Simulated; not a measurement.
Consider HfO2 (Fm-3m), space group Fm-3m.

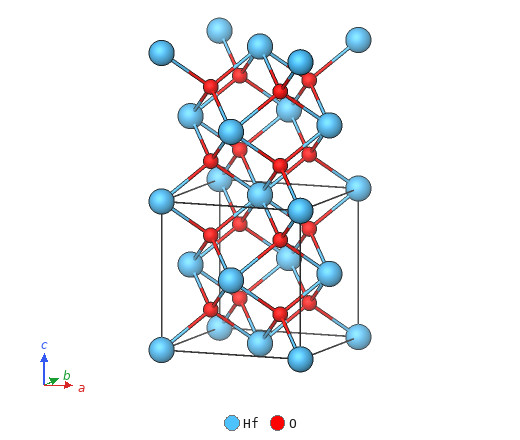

The structure (hafnium blue, oxygen red). 1×1×2 conventional cells are drawn. Some periodic images of atoms are drawn too.

```yaml
crystal:
  lattice:
    - [0.00000, 2.52926, 2.52926]
    - [2.52926, 0.00000, 2.52926]
    - [2.52926, 2.52926, 0.00000]
  atoms:
    - { symbol: Hf, position: [0.00000, 0.00000, 0.00000] }
    - { symbol: O, position: [0.25000, 0.25000, 0.25000] }
    - { symbol: O, position: [0.75000, 0.75000, 0.75000] }
```

Computed with an electronic-structure code: DFT r2SCAN, scalar-relativistic, plane waves, PAW. Settings: cutoff 500 eV, 8×8×8 k-mesh, fixed occupations. Spin-orbit coupling is left out, which can matter for the heavy elements here.

What does the calculation give for the Born charge (rows field, columns displacement)?

Neutrality makes the Born charges add up to zero. The most electronegative element, O, alone carries negative charge. Symmetry leaves 2 kinds of site among the 3 atoms, and equivalent atoms share their principal values. Mean Born charge (rows field, columns displacement): Hf1 5.50, O2 -2.75 e.

Born charge (rows field, columns displacement) (e), principal values of the symmetric part by kind of site:

```
atom  atoms with these values    low  middle   high   mean
 Hf1                        1   5.50    5.50   5.50   5.50
  O2                        2  -2.75   -2.75  -2.75  -2.75
```

In full for O2:

```
-2.75  0.00  0.00
 0.00 -2.75  0.00
 0.00  0.00 -2.75
```

The run (DFPT phonons, r2SCAN, HfO2, 3 atoms, k-mesh 8×8×8, cutoff 500 eV) took 44 s on 4 threads of Arm Neoverse V1, shared host.

[Logs are printed without paths, hosts, clocks, repeated set-up lines and the standing remarks that a program may print on its own settings, such as how far it seeks lower states.]

[Hosts, paths, dates, database ids (printed as entryN), source tags and the programs' standing remarks are cut or masked in the printed files.]
